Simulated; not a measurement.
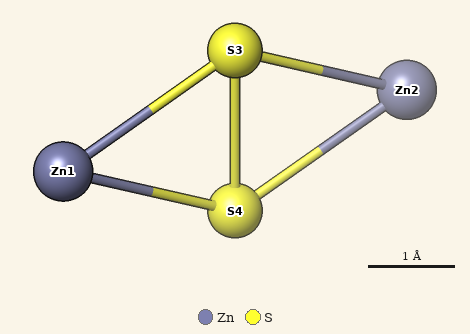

Fig. 1: The input geometry (ball-and-stick view, seen at a tilt; atoms are numbered from 1 in the order of the input). Sticks mark near contacts.

Run report: Zn$_{2}$S$_{2}$ (charge +1), single-point calculation

Zn$_{2}$S$_{2}$, charge +1, multiplicity 2, computed with UKS PBE0-D4/def2-SVP.

The geometry comes from this level: r2SCAN-D4/def2-SVP.

**The input**
```yaml
crystal:
  periodic: [false, false, false]
  atoms:
    - {symbol: Zn, position_ang: [-0.907997, 0.872939, 1.921614]}
    - {symbol: Zn, position_ang: [0.910102, -0.871594, -1.922216]}
    - {symbol: S, position_ang: [-0.672722, -0.794015, 0.042940]}
    - {symbol: S, position_ang: [0.670617, 0.792670, -0.042327]}
basis:
  gaussian: {orbitals: def2-SVP, initial_orbitals: start.molden}
total_charge: 1
magnetization: {spin_polarized: true, initial_magnetization: 1}
hamiltonian: {xc: pbe0, dispersion: d4}
scf: {omitted_lower_state_checks: [starts]}
output: {orbitals: {seedname: orbitals}}
```

Command:
```bash
dft run in.yaml --threads 4 --pin off --events-out ev --progress --plain --max-ram 4787MiB
```

**The program's output**
```
Functional definition: PBE0
  name "PBE0"
  cite "Adamo & Barone, J. Chem. Phys. 110, 6158 (1999) doi:10.1063/1.478522"
  cite "Perdew, Burke & Ernzerhof, Phys. Rev. Lett. 77, 3865 (1996) doi:10.1103/PhysRevLett.77.3865"
  parent pbe
  parameter a = 0.25
  parameter kappa = 0.804
  parameter beta = 0.06672455060314922
  exchange = (1 - a)*pbe_x(kappa = kappa, mu = beta*pi^2/3) + a*exact_x
  correlation = pbe_c(beta = beta)
these checks for a lower state are left out or cut short: starts
914 factors; integrals over basis functions are off by at most 1.3e-3 eV
mean field evaluation 1: about -118460.7250 eV, gradient 1.0e1 eV
mean field evaluation 2: about -118461.0619 eV, gradient 3.3e-1 eV
mean field evaluation 4: about -118461.1315 eV, gradient 1.4e-3 eV
mean field -118461.13146035 eV, -4353.3662853292 hartree, gradient 2.5e-5 eV, S^2 1.172857; 0 other end points of the search recorded, 0 dependent functions left out
reference -118461.13150535 eV, -4353.3662869828 hartree; 46, 45 occupied and 52, 53 virtual orbitals, 914 factors
Total energy: -118461.26549952 eV, -4353.3712111776 hartree
Checks for a lower state left out: starts
```

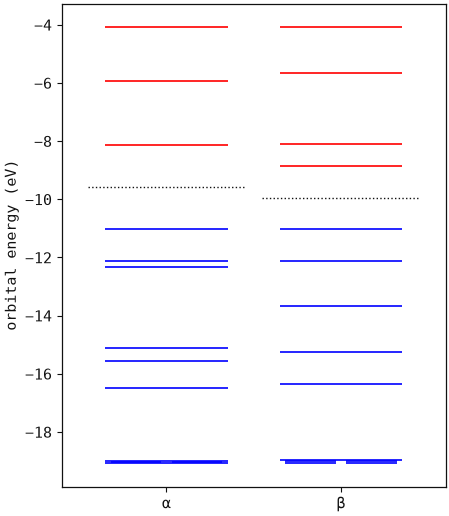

Fig. 2: Orbital energies near the frontier for α and β spins; the dotted line parts filled from empty levels, and levels within 0.02 eV of each other stand side by side. α: highest filled −11.03 eV, lowest empty −8.13 eV, 2.90 eV apart; β: highest filled −11.03 eV, lowest empty −8.87 eV, 2.16 eV apart.

**Key numbers**

| quantity | value |
| --- | --- |
| outcome | converged |
| total energy | −118461.2655 eV |
| mean-field energy | −118461.1315 eV |
| dispersion energy | −0.1340 eV |
| ⟨S²⟩ | 1.173 |
| SCF solution under orbital rotations | stable |
| HOMO (either spin) | −11.03 eV |
| LUMO (either spin) | −8.87 eV |
| hardware | 4 threads of Arm Neoverse V1, 23 GiB of memory available, shared host |
| wall time | 2.8 s (CPU time 10 s) |
| peak memory | 0.39 GiB |

**Remarks**

⟨S²⟩ is 1.17 against 0.75 for a pure state: the solution is spin-contaminated.
